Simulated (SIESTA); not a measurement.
# A series of single points on KLaZrTiO6

System: KLaZrTiO6 (F-43m, 10 atoms in the cell).
Method: Kohn-Sham DFT of a periodic cell, LDA, PseudoDojo 0.4 standard, converted to PSML, no spin polarisation (SIESTA 5.4.2).

The 7 runs differ only in the geometry, by an even scaling of the cell at fixed fractional positions. The structure derives from a Materials Project entry.

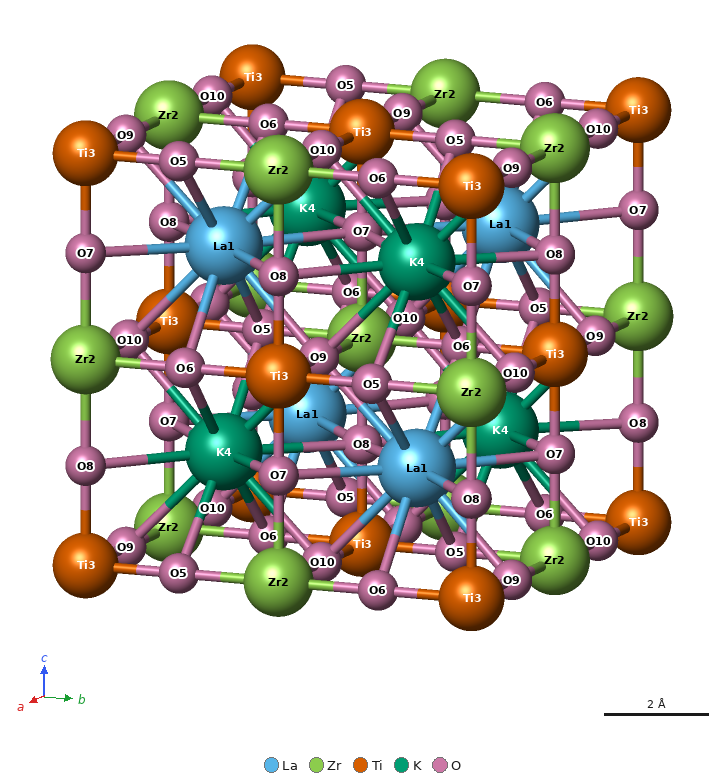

Figure 1. The structure of run 4 (ball-and-stick view of the cell 4 times as large as that of the calculation, set on its symmetry axes, seen slightly off an axis; atoms are numbered from 1 in the order of the input). An atom can appear more than once, as a periodic image.

### Input of run 4
```
SystemName                      KLaZrTiO6
SystemLabel                     KLaZrTiO6
NumberOfSpecies                 5
NumberOfAtoms                   10
%block ChemicalSpeciesLabel
  1  57 La
  2  40 Zr
  3  22 Ti
  4  19 K
  5   8 O
%endblock ChemicalSpeciesLabel

LatticeConstant                 1.0 Ang
%block LatticeVectors
     0.0000000000     4.0562427100     4.0562427100
     4.0562427100     0.0000000000     4.0562427100
     4.0562427100     4.0562427100     0.0000000000
%endblock LatticeVectors
AtomicCoordinatesFormat         Fractional
%block AtomicCoordinatesAndAtomicSpecies
     0.7500000000     0.7500000000     0.7500000000  1  La
     0.5000000000     0.5000000000     0.5000000000  2  Zr
     0.0000000000     0.0000000000     0.0000000000  3  Ti
     0.2500000000     0.2500000000     0.2500000000  4  K
     0.7579798400     0.7579798400     0.2420201600  5  O
     0.2420201600     0.2420201600     0.7579798400  5  O
     0.7579798400     0.2420201600     0.7579798400  5  O
     0.2420201600     0.7579798400     0.2420201600  5  O
     0.2420201600     0.7579798400     0.7579798400  5  O
     0.7579798400     0.2420201600     0.2420201600  5  O
%endblock AtomicCoordinatesAndAtomicSpecies

%block kgrid.MonkhorstPack
    4   0   0  0.0
    0   4   0  0.0
    0   0   4  0.0
%endblock kgrid.MonkhorstPack
XC.Functional                   LDA
XC.Authors                      PW92
PAO.BasisSize                   DZP
PAO.EnergyShift                 0.003 Ry
Mesh.Cutoff                     800 Ry
OccupationFunction              FD
ElectronicTemperature           0.05 eV
MaxSCFIterations                120
SCF.MustConverge                false
SCF.Mixer.Method                Pulay
SCF.Mixer.Weight                0.25
SCF.Mixer.History               8
SCF.DM.Tolerance                5.0e-05
SCF.H.Tolerance                 1.0e-03 eV
WriteForces                     true
Charge.Mulliken                 end
%block PAO.Basis
  La 5
  n=5 0 2
    4.197 0.000
  n=6 0 2
    9.500 0.000
  n=5 1 2
    4.957 0.000
  n=6 1 1
    9.500
  n=5 2 2
    8.463 0.000
  Zr 5
  n=4 0 2
    3.504 0.000
  n=5 0 2
    8.951 0.000
  n=4 1 2
    4.065 0.000
  n=5 1 1
    8.951
  n=4 2 2
    7.326 0.000
  Ti 5
  n=3 0 2
    3.157 0.000
  n=4 0 2
    8.686 0.000
  n=3 1 2
    3.575 0.000
  n=4 1 1
    8.686
  n=3 2 2
    6.229 0.000
  K 5
  n=3 0 2
    3.905 0.000
  n=4 0 2
    9.500 0.000
  n=3 1 2
    4.631 0.000
  n=4 1 1
    9.500
  n=3 2 1
    7.000
%endblock PAO.Basis
```

Command:
```bash
siesta KLaZrTiO6.fdf > KLaZrTiO6.out 2>&1
```

Run 3 differs from it as follows:
```diff
-     0.0000000000     4.0562427100     4.0562427100
-     4.0562427100     0.0000000000     4.0562427100
-     4.0562427100     4.0562427100     0.0000000000
+     0.0000000000     4.0290187843     4.0290187843
+     4.0290187843     0.0000000000     4.0290187843
+     4.0290187843     4.0290187843     0.0000000000
```

### Results, with one run withheld

```tsv
run	volume per atom (Å³)	free energy per atom, from the lowest run given (meV)	pressure (GPa)	gap on the mesh (eV)
1	12.547	1.02	2.70	2.07
2	12.814	0.00	−1.37	2.03
3	13.081	?	?	?
4	13.348	16.64	−8.37	1.96
5	13.615	33.05	−11.24	1.92
6	13.881	54.04	−13.89	1.89
7	14.148	79.23	−16.28	1.85
```

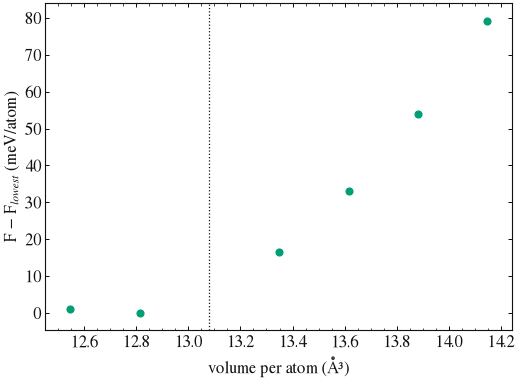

Figure 2. Free energy per atom of the runs given; the dotted line marks run 3.

Estimate the energy of run 3 from the others.

A cubic polynomial in V^(−2/3) (the Birch–Murnaghan form), fitted to the 6 runs given, misses them by at most 0.01 meV per atom. With x = V^(−2/3) − 0.17750 Å⁻², it reads F = 17.928 − 6085 x + 5.0242e+05 x² + 3.5455e+05 x³ (meV per atom). At run 3 it gives 5.43 meV per atom, and the run itself gives 5.41. The slope of the fit gives a pressure −dF/dV of −5.06 GPa there, and the run prints −5.04 GPa. The fit has its minimum at 12.720 Å³ per atom, where V d²F/dV² gives 192 GPa. Cell shape and fractional positions are held, so this is the stiffness under even scaling; the relaxed bulk modulus wasn't computed. The gap on the mesh goes, without turning, from 2.07 eV in run 1 to 1.85 eV in run 7; run 3 has 1.99 eV. These are gaps of this functional on this mesh, which can miss the band edges; they aren't the measured gap.

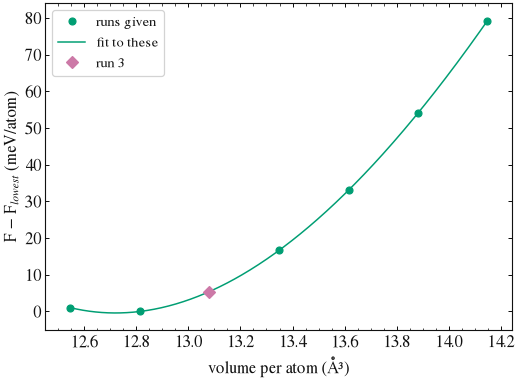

Figure 3. The fit and the withheld run.

### Some lines of the output (run 3)
```
[...]
outcell: Cell volume (Ang**3)        :    130.8061
stepf: Fermi-Dirac step function
siesta: Etot    =     -7448.137360
siesta: FreeEng =     -7448.137360
        iscf     Eharris(eV)        E_KS(eV)     FreeEng(eV)     dDmax    Ef(eV) dHmax(eV)
siesta: E_KS(eV) =            -7472.4944
siesta: E_KS - E_eggbox =     -7472.4944
siesta: Etot    =     -7472.494393
siesta: FreeEng =     -7472.494393
siesta:         Fermi =      -7.452865
siesta: Cell volume =        130.806062 Ang**3
    Orbital volume contribution        =           9.445617 eV
```

Notes on the run: xc_check: WARNING: Pseudopotential generated with GGA PBE functional. Points of doubt noted for this run: mulliken charges of long orbitals. With a small basis of atomic orbitals these values can differ much from converged plane-wave results.

Run times: 7 timed runs behind this (LDA single point; inputs of 10 atoms) needed 3.9 to 4.7 min of wall time each (median 4.4 min), on one thread of Intel Xeon 6975P-C (Granite Rapids). Launch command of the longest: `siesta < KLaZrTiO6.fdf > KLaZrTiO6.out 2>&1`. The hosts were shared, so the times are rough.
